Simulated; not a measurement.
# V_N(1) in Be₃N₂: formation energy and charge states

An N vacancy (V_N(1)) in Be₃N₂ (P6₃/mmc), in a supercell of 120 atoms. The energies are PBEsol results of an electronic-structure code. The number in brackets tells inequivalent sites apart, in the order of the run's input. Formation energies are given under N-rich conditions. Each straight piece belongs to one charge state, whose charge is the slope; dots mark the transition levels.

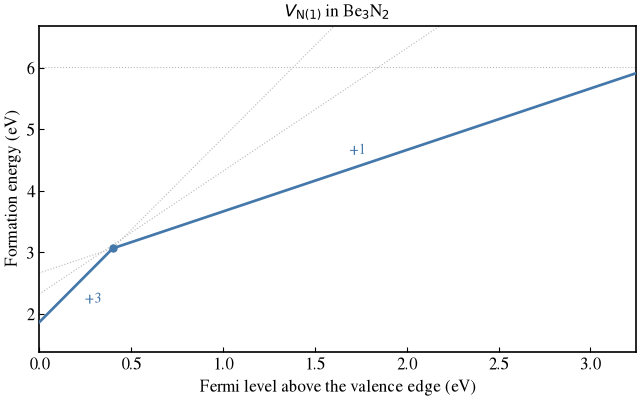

As the Fermi level rises through the gap, the lowest state goes +3 → +1. The transition level is ε(+3/+1) = 0.40 eV above the valence edge. +2 is never the lowest state: the defect goes from +3 straight to +1, which is called negative-U behaviour. ε(+1/0) lies less than 0.2 eV outside the gap, too little to rule it out inside.

Charge states from +3 to 0 were run. The corrections for finite cell size reach 0.61 eV. PBEsol gives a gap of 3.25 eV, probably less than the measured one, and it can misplace deep levels by several tenths of an eV. Whether Be₃N₂ takes this structure at room conditions isn't tested here. Each limit is set by that element alone; where another compound of these elements is stable, the true range is narrower.

Unless a measurement is named, the values are calculated.

Wall times in the study that this comes from, which may hold more runs than are used here, all on 4 threads of Arm Neoverse V1, shared host:

| run | level | formula | atoms | charge | k-mesh | cutoff | runs | wall time |
| --- | --- | --- | --- | --- | --- | --- | --- | --- |
| relaxation of atoms | PBEsol, spin-polarised | Be72N47 | 119 | 0 | 1×1×1 | 420 eV | 1 | 5.7 min |
| relaxation of atoms | PBEsol | Be72N47 | 119 | +1 | 1×1×1 | 420 eV | 1 | 82 s |
| relaxation of atoms | PBEsol, spin-polarised | Be72N47 | 119 | +2 | 1×1×1 | 420 eV | 1 | 3.2 min |
| relaxation of atoms | PBEsol | Be72N47 | 119 | +3 | 1×1×1 | 420 eV | 1 | 1.7 min |
| relaxation of atoms | PBEsol | Be3N2 | 30 | 0 | 2×2×1 | 420 eV | 1 | 2.5 s |
| SCF and bands | PBEsol | Be3N2 | 10 | 0 | 11×11×3 | 420 eV | 2 | 2.8 s each |
| SCF and fields at the nuclei, from a saved state | PBEsol, spin-polarised | Be72N47 | 119 | 0 | 2×2×2 | 420 eV | 1 | 4.5 min |
| SCF, from a saved state | PBEsol | Be72N47 | 119 | +1 | 2×2×2 | 420 eV | 1 | 2.4 min |
| SCF, from a saved state | PBEsol, spin-polarised | Be72N47 | 119 | 0 | 2×2×2 | 420 eV | 3 | 3.8 to 4.6 min each |
| SCF and fields at the nuclei, from a saved state | PBEsol, spin-polarised | Be72N47 | 119 | +2 | 2×2×2 | 420 eV | 1 | 5 min |
| SCF, from a saved state | PBEsol | Be72N47 | 119 | +3 | 2×2×2 | 420 eV | 1 | 2 min |
| SCF | PBEsol | Be3N2 | 30 | 0 | 4×4×2 | 420 eV | 1 | 3.4 s |
| place-levels (post-processing) | PBEsol | Be72N47 | 119 | 0 | – | – | 1 | 0.69 s |

Each time is that of one step. Some steps read the files of earlier runs, which need not all be listed here.
